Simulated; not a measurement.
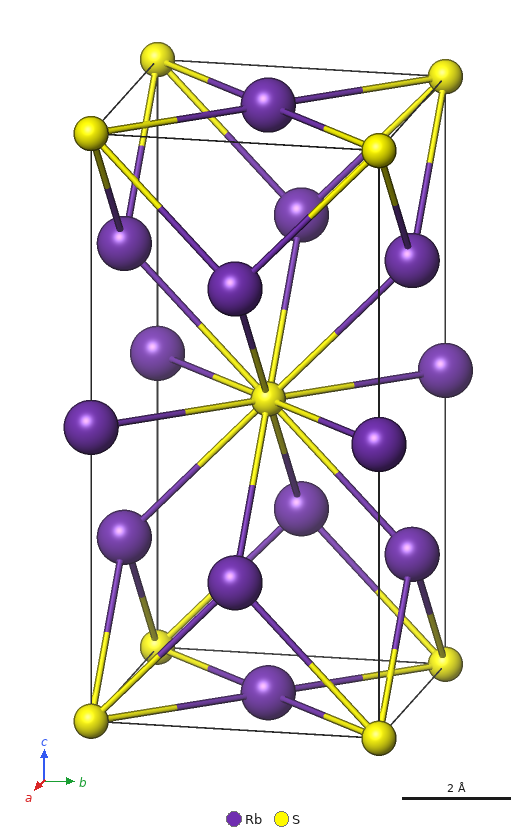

Drawn in the ball-and-stick manner and seen slightly off an axis. The lines enclose the conventional unit cell; boundary atoms appear with their images. Cell: a = 5.47 Å, b = 5.47 Å, c = 11.27 Å, α = 90.00°, β = 90.00°, γ = 90.00°.

The structure comes from a structure type filled with these elements by a generator (whether the compound takes this form wasn't checked). Earlier steps of the study may have refined or changed the cell and positions. A calculation with the program used it as input.

**Notes on the structure:**

The formula is Rb$_{3}$S. The atoms follow space group I4/mmm (No. 139); the Bravais lattice is body-centred tetragonal. With Z = 2, the cell contains 6 Rb, 2 S. Each S has twelve Rb in a cuboctahedral arrangement at about 3.9 Å. The bonds build a three-dimensional framework.

All computed values are from DFT PBE, scalar-relativistic, plane waves, PAW. Settings: a cutoff energy of 420 eV, k-points about 0.14 Å⁻¹ apart, Gaussian smearing of 0.1 eV, no spin polarisation.

**What does the calculation say: metal or gapped?**

A metal: bands cross the Fermi level.

**State the Bader charges by element.**

Rb +0.50 to +0.55 e; S -1.60 e.

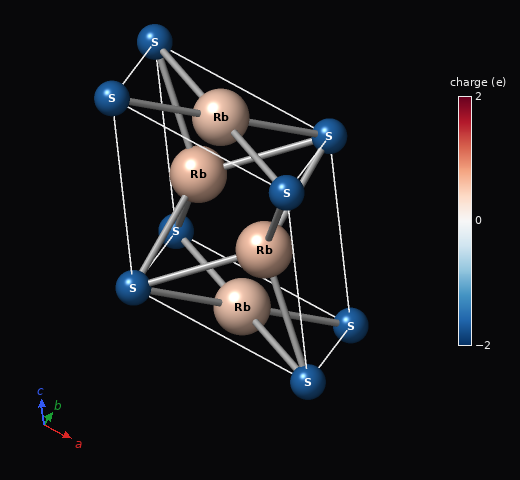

The atoms coloured by those charges. The run's cell of 4 atoms is drawn in a reduced setting, so axes and origin can differ from the first picture.

**Has the structure come to rest?**

Yes. All forces vanish to within 0.01 eV/Å. The pressure is 0.0 GPa, close to zero.

Timing: the PBE single point behind this (4 atoms in its input) took 2 min on one thread of Arm Neoverse V1, with a peak memory of 1.1 GiB. Launch command: `dft run input.yaml --threads 1 --pin off --max-ram 2048MiB --backend cpu --events-out ev --progress --plain --runs-dir out`. The host was shared with other jobs. The program was a development build.
